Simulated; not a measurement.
Single-point calculation, with input and output: CH₂BSi

System: CH₂BSi, multiplicity 2.
Method: UKS PBE-D4/def2-TZVPP.

The geometry comes from this level: PBE0-D4/def2-TZVP.

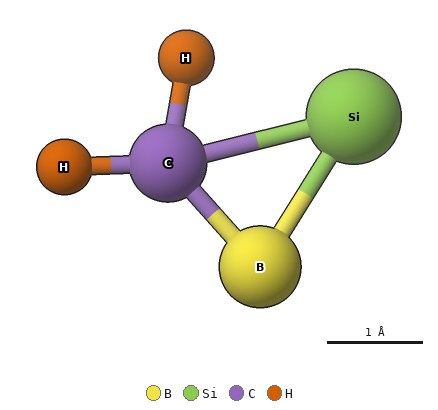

**Figure 1.** The structure as given in the input (ball-and-stick view, seen on its broad side).

Input
```yaml
crystal:
  periodic: [false, false, false]
  atoms:
    - {symbol: B, position_ang: [-0.159145, -0.984694, 0.860133]}
    - {symbol: Si, position_ang: [1.500328, -0.160957, 0.548195]}
    - {symbol: C, position_ang: [-0.388184, 0.049955, -0.149423]}
    - {symbol: H, position_ang: [-1.314912, 0.328550, -0.652409]}
    - {symbol: H, position_ang: [0.361912, 0.767147, -0.606496]}
basis:
  gaussian: {orbitals: def2-TZVPP}
magnetization: {spin_polarized: true, initial_magnetization: 1}
hamiltonian: {xc: pbe, dispersion: d4}
```

Launch command:
```bash
dft run in.yaml --threads 2 --pin off --events-out ev --progress --plain --max-ram 4352MiB
```

Output
```
Functional definition: PBE
  name "PBE"
  cite "Perdew, Burke & Ernzerhof, Phys. Rev. Lett. 77, 3865 (1996) doi:10.1103/PhysRevLett.77.3865"
  parent pbe
  parameter kappa = 0.804
  parameter beta = 0.06672455060314922
  exchange = pbe_x(kappa = kappa, mu = beta*pi^2/3)
  correlation = pbe_c(beta = beta)
755 factors; their error is unknown
mean field evaluation 1: about -9599.6312 eV, gradient 5.0e1 eV
mean field evaluation 2: about -9511.5491 eV, gradient 1.1e2 eV
mean field evaluation 4: about -9601.7235 eV, gradient 3.1e1 eV
mean field evaluation 8: about -9612.9706 eV, gradient 6.7e-1 eV
mean field evaluation 16: about -9612.9544 eV, gradient 3.8e-3 eV
mean field -9612.95443586 eV, -353.2695596233 hartree, gradient 7.7e-5 eV, S^2 0.755906; 0 other end points of the search recorded, 0 dependent functions left out
reference -9612.95447096 eV, -353.2695609133 hartree; 14, 13 occupied and 118, 119 virtual orbitals, 755 factors
Total energy: -9613.05358979 eV, -353.2732034629 hartree
```

Summary

| quantity | value |
| --- | --- |
| outcome | converged |
| total energy | −9613.0536 eV |
| mean-field energy | −9612.9545 eV |
| dispersion energy | −0.0991 eV |
| ⟨S²⟩ | 0.756 |
| SCF solution under orbital rotations | stable |
| hardware | 2 threads of Intel Xeon, 31 GiB of memory available, shared host |
| wall time | 1.2 s (CPU time 2.2 s) |
| peak memory | 0.22 GiB |
